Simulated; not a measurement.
# InSe: absorption of a single sheet

A sheet of InSe, a = 4.083 Å in the plane. Its cell was built from a single layer of GaSe, with all Ga replaced by In. The run used PBEsol, for independent particles, on a mesh of 15 × 15 × 1 k-points, with Gaussian lines of 0.17 eV full width. The curve is for a free sheet in a vacuum, with light falling on it at a right angle.

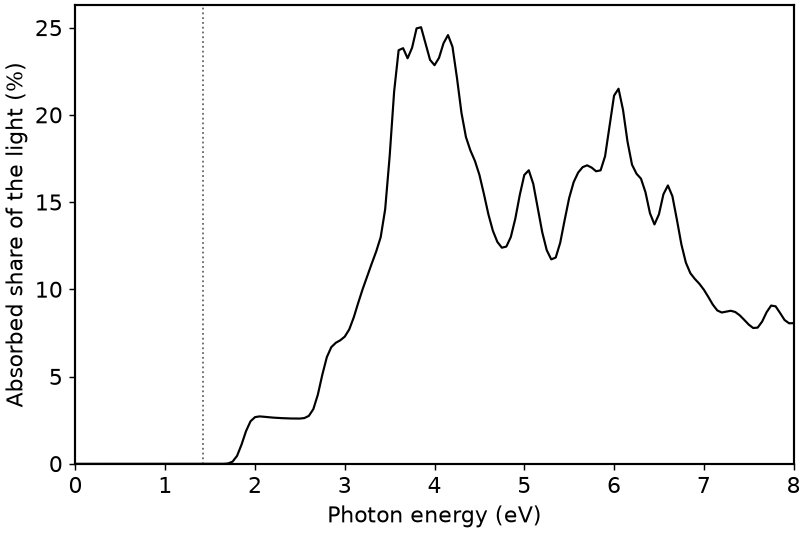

The dotted line marks the smallest vertical gap on the mesh, 1.42 eV. Absorption sets in only near 1.8 eV, since the transitions below are too weak for a field in the plane. In the range drawn absorption is strongest at 3.9 eV, where the sheet takes up 25.0 % of the light. At 2 eV it absorbs 2.7 %.

The attraction between electron and hole, which binds excitons especially strongly in sheets, is left out. Local fields are left out too. PBEsol as a rule gives too small a gap, which the missing attraction, strong in sheets, offsets in part. Spin–orbit coupling, sizeable for In, isn't included.

Unless a measurement is named, the values are calculated.

Run time: 42 s on 4 threads of Intel Xeon Platinum 8488C (Sapphire Rapids), shared host (SCF and optical response, PBEsol, InSe, 4 atoms, k-mesh 8×8×1, cutoff 420 eV, dense mesh 15×15×1).
